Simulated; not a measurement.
# MgCO₃ splits light in two

Magnesite (MgCO₃), space group R3̄c (No. 167); a = 4.649 Å and c = 14.931 Å. The program computed the response with PBEsol, from independent transitions between the bands, on a mesh of 8 × 8 × 8 k-points with the bands interpolated in between.

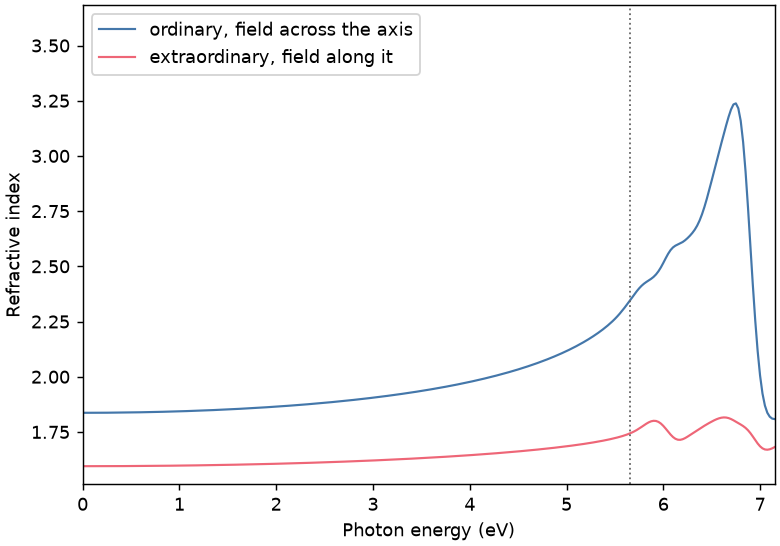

| photon energy (eV) | ordinary | extraordinary | difference |
| --- | --- | --- | --- |
| 0 | 1.837 | 1.595 | −0.242 |
| 1 | 1.843 | 1.598 | −0.245 |
| 2 | 1.865 | 1.606 | −0.259 |
| 3 | 1.905 | 1.621 | −0.284 |
| 4 | 1.977 | 1.645 | −0.332 |

In this calculation the crystal is optically negative below the gap: light polarised along the optic axis sees the lower index, and the difference far below the gap is −0.242. At 5.6 eV, just below the smallest vertical gap of 5.66 eV, it is −0.578. The dotted line marks that gap. Local fields are left out. They act differently on the two directions and can change the difference.

Excitons, which would raise the index near the gap, are left out. The smallest gap of all, 5.02 eV, is indirect; the weak absorption that sets in there needs phonons and is missing here. PBEsol as a rule gives too small a gap, and with it too large a refractive index.

The run (SCF, optical response and bands, PBEsol, MgCO3, 10 atoms, k-mesh 6×6×6, cutoff 420 eV, dense mesh 8×8×8) took 26 s on 4 threads of Intel Xeon 6975P-C (Granite Rapids), shared host.
